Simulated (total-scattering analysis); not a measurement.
# Thermal motion in spinel MnAl₂O₄

448 atoms of spinel MnAl₂O₄ were heated step by step at zero pressure. The method: classical molecular dynamics, Morse and Coulomb pair potential with partial charges (Pedone, Malavasi, Menziani, Cormack and Segre, J. Phys. Chem. B 110, 11780 (2006)). On the left stands the X-ray G(r) at four temperatures, each an average over 5.2 ps, on the right the mean square displacement along one direction. The run at 1840 K is left out, neither a sound crystal nor a full liquid.

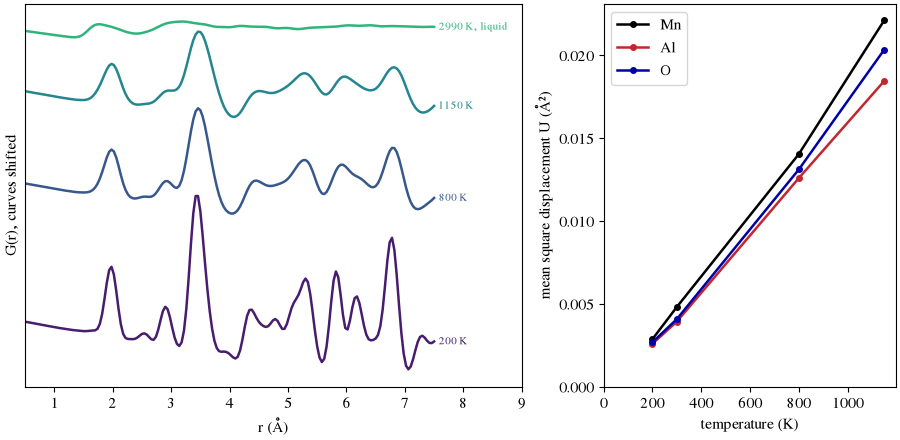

The peaks of G(r) are the distances between atoms; small ripples between them can come from the limited range of Q. Heating makes them wider and lower, since every atom swings further: U of O grows from 0.0027 Å² at 200 K to 0.020 Å² at 1150 K. Over that range T rises 5.8-fold and U between 7.1-fold (Al) and 7.7-fold (Mn), more than in proportion, since the vibrations aren't quite harmonic. The motion is classical, so U goes to zero with the temperature; real atoms keep their zero-point motion. The crystal still holds at 1150 K, and the run at 2990 K is liquid. The melting point can't be read off from that: a small perfect crystal without a surface overheats, so it may even lie below 1150 K.

Unless a measurement is named, the values are calculated.

Run time: 84 s on 1 thread of AMD EPYC 9R45 (Zen 5), shared host (LAMMPS, dynamics of 58090 steps in all, MnAl2O4, 448 atoms).
